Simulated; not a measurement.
# H_i (4-fold void) in MgH2 (P4_2/mnm), charge +1

Wanted: the geometry of H_i (4-fold void) at charge +1 in MgH2 (P4_2/mnm), and the states that it brings. We take a cell of 72 host atoms with 1 H put in.

Program: an electronic-structure code. Level of theory: plane-wave PAW DFT, PBEsol; relaxation and single points of a defect supercell at fixed charge in a uniform background. Results are calculated unless marked as measured.

### Step 1. Starting point

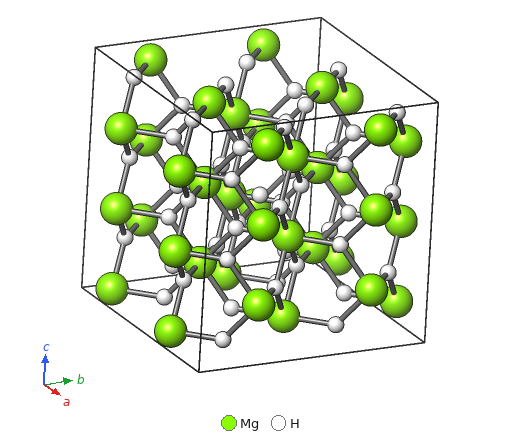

The starting structure, seen slightly off an axis (magnesium green, hydrogen white). Some periodic images of atoms are drawn too.

The cell holds 73 atoms: 24 Mg and 49 H. Cell: a = 8.954 Å, b = 8.954 Å, c = 9.023 Å, α = 90.0°, β = 90.0°, γ = 90.0°. It derives from MgH2 (space group P4_2/mnm). Nearest the centre at fractional (0.250, 0.000, 0.750): H73 at 0.00 Å, H33 at 1.79 Å, H36 at 1.79 Å, H16 at 1.79 Å, H17 at 1.79 Å, Mg31 at 2.36 Å, Mg14 at 2.36 Å, Mg50 at 2.36 Å. The cell carries charge +1.

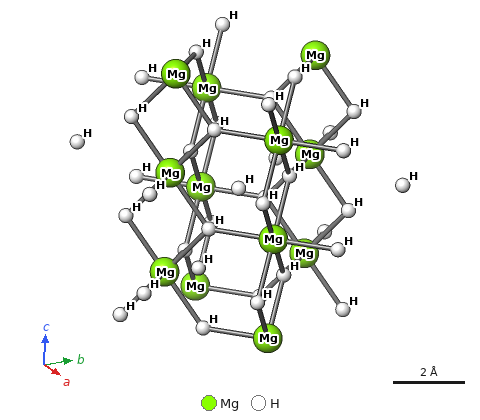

The atoms within 5 Å of the centre. Bonds to atoms that aren't drawn are left out.

Coordinates:

```xyz
73
Lattice="8.9544 0.0000 0.0000 0.0000 8.9544 0.0000 0.0000 0.0000 9.0232" Properties=species:S:1:pos:R:3 pbc="T T T"
Mg    2.2386    2.2386    1.5039
Mg    0.0000    0.0000    0.0000
H     3.1141    3.1141    0.0000
H     3.6017    0.8755    1.5039
H     1.3631    1.3631    0.0000
H     0.8755    3.6017    1.5039
Mg    2.2386    2.2386    4.5116
Mg    0.0000    0.0000    3.0077
H     3.1141    3.1141    3.0077
H     3.6017    0.8755    4.5116
H     1.3631    1.3631    3.0077
H     0.8755    3.6017    4.5116
Mg    2.2386    2.2386    7.5194
Mg    0.0000    0.0000    6.0155
H     3.1141    3.1141    6.0155
H     3.6017    0.8755    7.5194
H     1.3631    1.3631    6.0155
H     0.8755    3.6017    7.5194
Mg    2.2386    6.7158    1.5039
Mg    0.0000    4.4772    0.0000
H     3.1141    7.5913    0.0000
H     3.6017    5.3527    1.5039
H     1.3631    5.8403    0.0000
H     0.8755    8.0789    1.5039
Mg    2.2386    6.7158    4.5116
Mg    0.0000    4.4772    3.0077
H     3.1141    7.5913    3.0077
H     3.6017    5.3527    4.5116
H     1.3631    5.8403    3.0077
H     0.8755    8.0789    4.5116
Mg    2.2386    6.7158    7.5194
Mg    0.0000    4.4772    6.0155
H     3.1141    7.5913    6.0155
H     3.6017    5.3527    7.5194
H     1.3631    5.8403    6.0155
H     0.8755    8.0789    7.5194
Mg    6.7158    2.2386    1.5039
Mg    4.4772    0.0000    0.0000
H     7.5913    3.1141    0.0000
H     8.0789    0.8755    1.5039
H     5.8403    1.3631    0.0000
H     5.3527    3.6017    1.5039
Mg    6.7158    2.2386    4.5116
Mg    4.4772    0.0000    3.0077
H     7.5913    3.1141    3.0077
H     8.0789    0.8755    4.5116
H     5.8403    1.3631    3.0077
H     5.3527    3.6017    4.5116
Mg    6.7158    2.2386    7.5194
Mg    4.4772    0.0000    6.0155
H     7.5913    3.1141    6.0155
H     8.0789    0.8755    7.5194
H     5.8403    1.3631    6.0155
H     5.3527    3.6017    7.5194
Mg    6.7158    6.7158    1.5039
Mg    4.4772    4.4772    0.0000
H     7.5913    7.5913    0.0000
H     8.0789    5.3527    1.5039
H     5.8403    5.8403    0.0000
H     5.3527    8.0789    1.5039
Mg    6.7158    6.7158    4.5116
Mg    4.4772    4.4772    3.0077
H     7.5913    7.5913    3.0077
H     8.0789    5.3527    4.5116
H     5.8403    5.8403    3.0077
H     5.3527    8.0789    4.5116
Mg    6.7158    6.7158    7.5194
Mg    4.4772    4.4772    6.0155
H     7.5913    7.5913    6.0155
H     8.0789    5.3527    7.5194
H     5.8403    5.8403    6.0155
H     5.3527    8.0789    7.5194
H     2.2386    0.0000    6.7674
```

The host's dielectric constants go in as inputs: (4.16, 4.16, 4.21) for the electrons alone, (11.89, 11.89, 8.50) with the ions, from a response run on this crystal (DFPT, PBEsol) at that run's own cell.

The cell's shortest repeat is 9.0 Å.

### Step 2. Relaxing the atoms, PBEsol

Each atom starts 0.05 Å or so off its site in a random direction: a symmetric start keeps its symmetry, and would miss off-centre moves and Jahn–Teller distortions. Forces are taken at the zone centre alone. The cell holds 1 electron fewer than the neutral one, with a uniform background that keeps it neutral on the whole.

qp1.relax_smeared/input.yaml reads:

```yaml
crystal:
  lattice:
    - [4.47718515, 0.0, 0.0]
    - [0.0, 4.47718515, 0.0]
    - [0.0, 0.0, 3.0077407]
  atoms:
    - { symbol: Mg, position: [0.5, 0.5, 0.5] }
    - { symbol: Mg, position: [0.0, 0.0, 0.0] }
    - { symbol: H, position: [0.69554375, 0.69554375, 0.0] }
    - { symbol: H, position: [0.80445625, 0.19554375, 0.5] }
    - { symbol: H, position: [0.30445625, 0.30445625, 0.0] }
    - { symbol: H, position: [0.19554375, 0.80445625, 0.5] }
  supercell: [2, 2, 3]
  defects: [{ interstitial: { symbol: H, position: [0.25, 0.0, 0.75] } }]
total_charge: 1
basis:
  ecutwfc: 420
  xc_grid: 2
hamiltonian:
  xc: pbesol
kpoints:
  mp_grid: { grid: [1, 1, 1] }
scf:
  occupations: { method: fermi_dirac, width: 0.01 }
  max_iter: 80
output:
  forces: true
  charged_corrections: { epsilon: [4.16, 4.16, 4.21], static_epsilon: [11.89, 11.89, 8.5] }
relax:
  f_tol: 0.01
  max_steps: 80
  random_displacement: { amplitude: 0.05, seed: 7 }
checkpoint:
  write: "../qp1.relax_smeared.run"
  compress: false
  write_wavefunctions: true
  write_every: 100000
```

Run with:

```bash
dft run input.yaml --threads 4 --pin off --max-ram 7536MiB --backend cpu --events-out ev --progress --plain --runs-dir out
```

Numbers of over 12 decimals in the logs are rounded to 6 here.

The program printed:

```text
[... repeated set-up lines and file paths are left out, and long positions are rounded to six places ...]
Engine: dft, x86_64-unknown-linux-gnu
Pseudopotentials: kind: paw
Pseudopotential: Mg, paw, valence charge 10, recommended cutoff 420 eV (normal), Mg.paw
Pseudopotential: H, paw, valence charge 1, recommended cutoff 420 eV (normal), H.paw
Functional definition: PBEsol
  exchange = pbesol_x
  correlation = pbesol_c
Crystal: 73 atoms, lattice volume = 723.489 Å³
Basis set: ecut = 420 eV, 14111 PW (Γ), exchange–correlation on 120×120×128 points (8 copies of the dense FFT grid, shifted against one another)
Bands: 217, of which v1, the nominal top of the filled ones, is band 144 counted from 1 (143 counted from 0)
Symmetry: 1 space group operations
k-points: 1
Non-local potential: Mg, projectors of the file, l = 0: 3, l = 1: 2, l = 2: 1
Non-local potential: H, projectors of the file, l = 0: 2, l = 1: 1
PAW form: soft (Blöchl's): semilocal exchange-correlation on the pseudo side does not see the compensation charge
PAW frozen core: Mg, regenerated for the run's functional, and the local potential with it (the file was generated under x = pbe(κ = 0.804, μ = 0.219515), c = pbe(β = 0.066725))
PAW one-centre angular grid: Mg, 110 points (default); XC on 64 Gauss nodes
PAW one-centre angular grid: H, 110 points (default); XC on 64 Gauss nodes
Initial density: superposition of atomic densities (neutral atoms scaled as one to the charged cell's electrons: chi_scale 0, normalization atom), corrected by the library's trained network
Initial wavefunctions: pseudopotential atomic-orbital guess
Functional: x = pbesol(κ = 0.804, μ = 0.123457), c = pbesol(β = 0.046)
SCF iter   1: F=—  HF=-46669.204398 eV  |F-HF|=—  |Δ(HF+E_count)|=         —  Δρ=1.23e-2  dr2=1.79e0  ethr=1.77e-3  ⟨swp⟩=6.0  Hψ=987  notcnv=0  defer=23
preconditioner: auto → Resta (q_TF=auto, 2.340 Å⁻¹)  ε∞=2.8  [insulator: Δε(μ)=2.416 eV  Ē_g=9.993 eV  σ=0.010 eV  W_gap=1.00  n_scr=170 (ndim 8)  ℏωp=13.5 eV  f_vac=0.000  D(μ)=0.00/eV (n_scr^D=0)  ε∞_Penn≈2.8]
SCF iter   2: F=—  HF=-46668.666802 eV  |F-HF|=—  |Δ(HF+E_count)|=   5.38e-1  Δρ=5.42e-3  dr2=3.07e-1  ethr=6.21e-4  ⟨swp⟩=2.0  Hψ=256  notcnv=0  defer=67
SCF iter   3: F=—  HF=-46668.545049 eV  |F-HF|=—  |Δ(HF+E_count)|=   1.22e-1  Δρ=1.19e-3  dr2=1.37e-2  ethr=1.07e-4  ⟨swp⟩=5.0  Hψ=212  notcnv=0  defer=67
SCF iter   4: F=—  HF=-46668.541581 eV  |F-HF|=—  |Δ(HF+E_count)|=   3.47e-3  Δρ=2.50e-4  dr2=3.81e-4  ethr=4.76e-6  ⟨swp⟩=2.0  Hψ=304  notcnv=0  defer=67
SCF iter   5: F=—  HF=-46668.542081 eV  |F-HF|=—  |Δ(HF+E_count)|=   5.00e-4  Δρ=5.94e-5  dr2=4.03e-5  ethr=1.32e-7  ⟨swp⟩=2.0  Hψ=197  notcnv=0  defer=67
SCF iter   6: F=-46668.542078 eV  HF=-46668.542078 eV  |F-HF|=6.08e-7  |Δ(HF+E_count)|=   3.90e-6  Δρ=1.37e-5  dr2=1.45e-6  ethr=8.68e-10  ⟨swp⟩=3.0  Hψ=671  notcnv=0
SCF 1 converged in 6 iterations: F = -46668.542078 eV  dr2 = 1.45e-6
  greatest PAW one-centre occupation: 1.000 electrons in one spin orbital (limit 2), on the Mg atom at site 12 (counted from 0), in its partial waves of l = 0
relax step   1: F+E_penalty+E_count = -46668.54207812 eV  Δ(F+E_penalty+E_count) = +0.000e0 eV  max|allowed force component| = 9.793e-1 eV/Å  Δτ_max = 0.0000 Å  (6 SCF iters, dr2 threshold 2.50e-6 eV, accepted)
[... the SCF cycles and remarks between the steps are left out from here to the last step ...]
relax step   2: F+E_penalty+E_count = -46669.61523754 eV  Δ(F+E_penalty+E_count) = -1.073e0 eV  max|allowed force component| = 6.590e-1 eV/Å  Δτ_max = 0.1950 Å  (5 SCF iters, dr2 threshold 5.99e-5 eV, accepted)
relax step   3: F+E_penalty+E_count = -46670.11330142 eV  Δ(F+E_penalty+E_count) = -4.981e-1 eV  max|allowed force component| = 1.018e0 eV/Å  Δτ_max = 0.1951 Å  (5 SCF iters, dr2 threshold 2.71e-5 eV, accepted)
relax step   4: F+E_penalty+E_count = -46670.45864952 eV  Δ(F+E_penalty+E_count) = -3.453e-1 eV  max|allowed force component| = 4.971e-1 eV/Å  Δτ_max = 0.1945 Å  (4 SCF iters, dr2 threshold 1.00e-4 eV, accepted)
relax step   5: F+E_penalty+E_count = -46670.64781470 eV  Δ(F+E_penalty+E_count) = -1.892e-1 eV  max|allowed force component| = 3.818e-1 eV/Å  Δτ_max = 0.1723 Å  (4 SCF iters, dr2 threshold 5.89e-5 eV, accepted)
relax step   6: F+E_penalty+E_count = -46670.77915880 eV  Δ(F+E_penalty+E_count) = -1.313e-1 eV  max|allowed force component| = 6.562e-1 eV/Å  Δτ_max = 0.1952 Å  (4 SCF iters, dr2 threshold 3.47e-5 eV, accepted)
relax step   7: F+E_penalty+E_count = -46670.91669144 eV  Δ(F+E_penalty+E_count) = -1.375e-1 eV  max|allowed force component| = 4.734e-1 eV/Å  Δτ_max = 0.2000 Å  (4 SCF iters, dr2 threshold 1.00e-4 eV, accepted)
relax step   8: F+E_penalty+E_count = -46670.88075261 eV  Δ(F+E_penalty+E_count) = +3.594e-2 eV  max|allowed force component| = 1.871e0 eV/Å  Δτ_max = 0.1570 Å  (4 SCF iters, dr2 threshold 1.00e-4 eV, rejected (line search))
relax step   9: F+E_penalty+E_count = -46670.97554470 eV  Δ(F+E_penalty+E_count) = -5.885e-2 eV  max|allowed force component| = 2.388e-1 eV/Å  Δτ_max = 0.0746 Å  (6 SCF iters, accepted)
relax step  10: F+E_penalty+E_count = -46671.00261779 eV  Δ(F+E_penalty+E_count) = -2.707e-2 eV  max|allowed force component| = 8.219e-2 eV/Å  Δτ_max = 0.0999 Å  (4 SCF iters, dr2 threshold 1.45e-5 eV, accepted)
relax step  11: F+E_penalty+E_count = -46671.02773983 eV  Δ(F+E_penalty+E_count) = -2.512e-2 eV  max|allowed force component| = 1.400e-1 eV/Å  Δτ_max = 0.1500 Å  (6 SCF iters, dr2 threshold 8.00e-7 eV, accepted)
relax step  12: F+E_penalty+E_count = -46671.05787161 eV  Δ(F+E_penalty+E_count) = -3.013e-2 eV  max|allowed force component| = 2.824e-1 eV/Å  Δτ_max = 0.2000 Å  (5 SCF iters, dr2 threshold 2.32e-6 eV, accepted)
relax step  13: F+E_penalty+E_count = -46671.06400970 eV  Δ(F+E_penalty+E_count) = -6.138e-3 eV  max|allowed force component| = 7.613e-1 eV/Å  Δτ_max = 0.1917 Å  (4 SCF iters, dr2 threshold 7.98e-5 eV, accepted)
relax step  14: F+E_penalty+E_count = -46671.09585355 eV  Δ(F+E_penalty+E_count) = -3.184e-2 eV  max|allowed force component| = 1.524e-1 eV/Å  Δτ_max = 0.1347 Å  (4 SCF iters, dr2 threshold 1.00e-4 eV, accepted)
relax step  15: F+E_penalty+E_count = -46671.09673124 eV  Δ(F+E_penalty+E_count) = -8.777e-4 eV  max|allowed force component| = 6.675e-2 eV/Å  Δτ_max = 0.0290 Å  (5 SCF iters, dr2 threshold 1.45e-6 eV, accepted)
relax step  16: F+E_penalty+E_count = -46671.09866838 eV  Δ(F+E_penalty+E_count) = -1.937e-3 eV  max|allowed force component| = 2.291e-2 eV/Å  Δτ_max = 0.0173 Å  (5 SCF iters, dr2 threshold 2.78e-7 eV, accepted)
SCF iter   1: F=—  HF=-46671.098587 eV  |F-HF|=—  |Δ(HF+E_count)|=         —  Δρ=2.22e-4  dr2=2.82e-4  ethr=5.80e-7  ⟨swp⟩=5.0  Hψ=509  notcnv=0  defer=14
SCF iter   2: F=—  HF=-46671.098522 eV  |F-HF|=—  |Δ(HF+E_count)|=   6.50e-5  Δρ=1.11e-4  dr2=6.45e-5  ethr=9.78e-8  ⟨swp⟩=2.0  Hψ=251  notcnv=0  defer=14
SCF iter   3: F=—  HF=-46671.098782 eV  |F-HF|=—  |Δ(HF+E_count)|=   2.60e-4  Δρ=8.60e-6  dr2=5.96e-7  ethr=2.24e-8  ⟨swp⟩=2.0  Hψ=196  notcnv=0  defer=14
SCF iter   4: F=-46671.098782 eV  HF=-46671.098782 eV  |F-HF|=5.63e-9  |Δ(HF+E_count)|=   1.42e-8  Δρ=1.50e-6  dr2=1.80e-8  ethr=3.47e-11  ⟨swp⟩=4.0  Hψ=557  notcnv=0
SCF 17 converged in 4 iterations: F = -46671.098782 eV  dr2 = 1.80e-8
relax step  17: F+E_penalty+E_count = -46671.09878213 eV  Δ(F+E_penalty+E_count) = -1.138e-4 eV  max|allowed force component| = 1.616e-3 eV/Å  Δτ_max = 0.0059 Å  (4 SCF iters, accepted)
NSCF: frozen V_eff on 1 k-points
the band table was solved once a step of the walk had ended and its energy, with any forces and stress, was formed, with the checks that follow a solve (928 applications of the Hamiltonian). They found nothing against the state; [...]
SCF converged after 4 iterations
Free energy (F): -46671.098782 eV
Harris-Foulkes:  -46671.098782 eV  (|F-HF|=5.63e-9)
Internal energy: -46671.098782 eV  (E = F + TS)
E sigma→0 (E₀):  -46671.098782 eV
Fermi energy:    3.921244 eV
--- Per-component energies (eV) ---
  E_band       = -8940.922130
  E_kinetic    = 2494.650109
  E_local      = -41244.438607  (includes V_loc(G=0)·N_el)
  E_nonlocal   = 2366.526007
  E_hartree    = 14782.783345
  E_xc         = -1124.065277
  E_vxc        = -1460.866202  (∫ρ·V_xc dr)
  E_paw        = -6767.473353  (= ΣΔE_a)
  E_vpaw       = -662.298395  (= ΣTr[D̂ρ^β])
  E_aug_tail   = -0.061789  (compensation charges beyond the density's cutoff)
  E_ewald      = -17180.431913
  E_core_change = 1.412694  (= ΣΔE_core)
  E_smearing   = -0.000000  (= −TS)
  E_closure    = -0.000000  (closes the sum)
  E_deformation_potential = 10.183689  (in the stress; not in F)
  Σ components = -46671.098782   (vs F -46671.098782, Δ=0.00e0)
--- Forces (eV/Å), atoms counted from 1 ---
  atom   1  Mg    -0.00053079     0.00039994    -0.00012234
  atom   2  Mg     0.00049017     0.00048530     0.00016770
  [... 10 atoms left out ...]
  atom  13  Mg    -0.00161674     0.00124986    -0.00024168
  atom  14  Mg     0.00045073     0.00044472    -0.00024737
  [... 1 atom left out ...]
  atom  16  H      0.00149981     0.00148213    -0.00006614
  atom  17  H     -0.00028337    -0.00005580     0.00003614
  [... 3 atoms left out ...]
  atom  21  H      0.00025627     0.00030261    -0.00052927
  [... 9 atoms left out ...]
  atom  31  Mg    -0.00022059    -0.00049572    -0.00014373
  [... 1 atom left out ...]
  atom  33  H      0.00059003     0.00028331     0.00042824
  [... 2 atoms left out ...]
  atom  36  H     -0.00070063     0.00008161     0.00007704
  [... 13 atoms left out ...]
  atom  50  Mg     0.00006355    -0.00011464    -0.00064537
  [... 22 atoms left out ...]
  atom  73  H     -0.00070424    -0.00092193     0.00013898
  max |Σ_I F_I| component: 7.45e-5 eV/Å
--- Charged-cell corrections in eV (Makov–Payne, q = +1.000 e, ε = [11.890, 11.890, 8.500]) ---
  F (periodic)     = -46671.098782  (uncorrected; the corrections below are reported, never added to it)
  E_corr1          = +0.211756  (monopole, q²α_M/2ε̄L, of the cell on which ε is isotropic)
  F Makov-Payne    = -46670.887026  (F + E_corr1; no measured alignment; for a localised charge, not one spread in a band: unchecked)
  no potential alignment in this run, which stands beside a crystal: run the host's input off dft write-host-input, and read the two finished runs by dft place-levels (neither reads a slab, a wire or a sheet, whose cell leaves a vacuum)
--- Band table (eV) ---
  k-point 0: bands = ["-71.5283", "-71.5280", "-71.4554", "-71.2490", [... 209 left out ...] "13.7539", "13.7692", "13.8089", "13.9956"]
--- Relaxed structure (17 steps of the walk, 16 accepted, 0 SCFs on fresh bases) ---
  F+E_penalty+E_count = -46671.09878213 eV   max|allowed force component| = 1.616e-3 eV/Å
  atoms:
    - { symbol: Mg, position: [0.251597, 0.244945, 0.163597] }
    - { symbol: Mg, position: [-0.002308, -0.001414, -0.001212] }
    [... 10 atoms left out ...]
    - { symbol: Mg, position: [0.221334, 0.275263, 0.832254] }
    - { symbol: Mg, position: [-0.002310, -0.001414, 0.665711] }
    [... 1 atom left out ...]
    - { symbol: H, position: [0.425505, 0.132660, 0.832251] }
    - { symbol: H, position: [0.154977, 0.149068, 0.672662] }
    [... 3 atoms left out ...]
    - { symbol: H, position: [0.347205, 0.852448, -0.004658] }
    [... 9 atoms left out ...]
    - { symbol: Mg, position: [0.245847, 0.746690, 0.832254] }
    [... 1 atom left out ...]
    - { symbol: H, position: [0.347188, 0.852474, 0.669170] }
    [... 2 atoms left out ...]
    - { symbol: H, position: [0.094479, 0.900293, 0.832249] }
    [... 13 atoms left out ...]
    - { symbol: Mg, position: [0.521341, -0.024797, 0.649218] }
    [... 22 atoms left out ...]
    - { symbol: H, position: [0.363526, 0.070697, 0.832222] }
```

Wall time 27 s (4 threads of Intel Xeon Platinum 8488C (Sapphire Rapids), shared host); peak memory 0.83 GiB.

Step by step:

```csv
step,energy less that of the first step (eV),largest force component (eV/Å)
1,0.0000,0.9793
2,-1.0732,0.6590
3,-1.5712,1.0184
4,-1.9166,0.4971
5,-2.1057,0.3818
6,-2.2371,0.6562
7,-2.3746,0.4734
8,-2.3387,1.8707
9,-2.4335,0.2388
10,-2.4605,0.0822
11,-2.4857,0.1400
12,-2.5158,0.2824
13,-2.5219,0.7613
14,-2.5538,0.1524
15,-2.5547,0.0668
16,-2.5566,0.0229
17,-2.5567,0.0016
```

Relaxation step 8 was tried and not accepted.

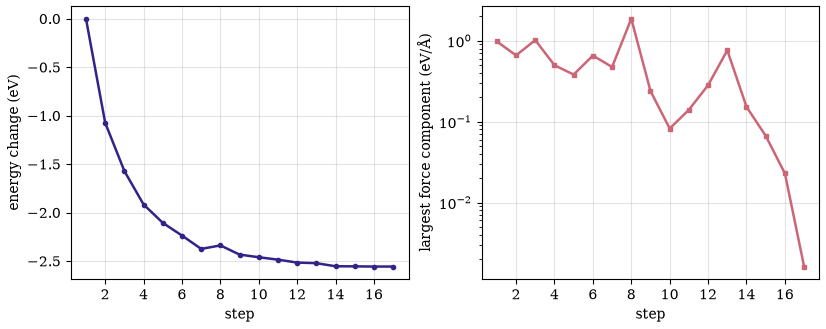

Energy and largest force along the relaxation.

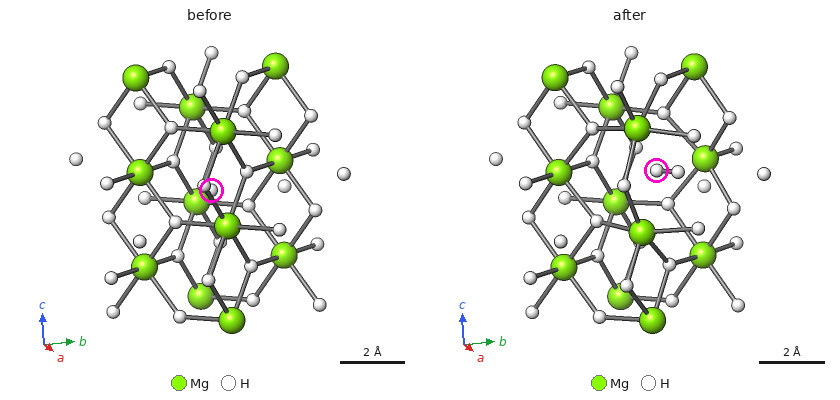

Before and after: the atoms that start within 5 Å of the centre. H73, which moves most, is ringed if it is among them. Bonds to atoms that aren't drawn are left out.

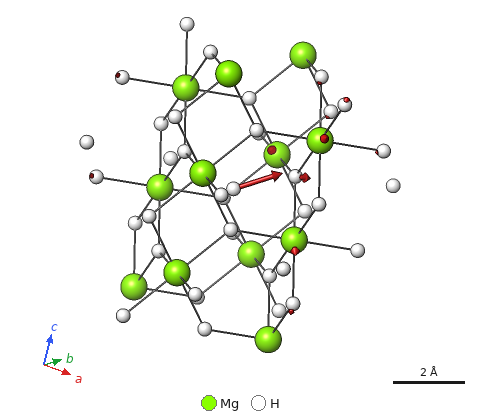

Displacements in the relaxation from the typed sites near the centre, scaled, the mean shift taken out; the longest in the cell stands for 1.41 Å. Bonds to atoms that aren't drawn are left out.

The atoms that moved most (Å, from the sites as typed, ahead of the random displacement, the mean shift of all atoms taken out):

```csv
atom,dx,dy,dz,length
H73,1.014,0.636,0.741,1.408
H16,0.206,0.315,-0.010,0.377
Mg13,-0.259,0.229,-0.010,0.346
Mg50,0.189,-0.219,-0.158,0.330
Mg38,0.189,-0.219,0.137,0.320
H18,-0.157,0.128,-0.010,0.203
H66,0.041,-0.072,-0.160,0.180
H60,0.042,-0.072,0.139,0.162
```

The largest force component ends at 0.0016 eV/Å, within the tolerance of 0.01 eV/Å. The energy fell by 2.56 eV, counted from the randomly displaced start.

Neighbours of H73 at the end:

```csv
atom,distance (Å)
H16,0.785
Mg13,2.231
Mg50,2.336
Mg38,2.336
H33,2.450
H21,2.451
H17,2.460
H5,2.460
```

Among the atoms that came to bonding distance: H16–H73 0.78 Å (from 1.79).

(Part 1 of 2 ends here.)

[Logs are printed without paths, hosts, clocks, repeated set-up lines and the standing remarks that a program may print on its own settings, such as how far it seeks lower states.]

[Hosts, paths, dates, database ids (printed as entryN), source tags and the programs' standing remarks are cut or masked in the printed files.]

[A defect's name tells the site on which it was built; relaxed atoms can leave that site.]

[For some hosts the program warned that the k-mesh of the response run may be too coarse for force constants and the static dielectric constant; such warnings are not shown here.]
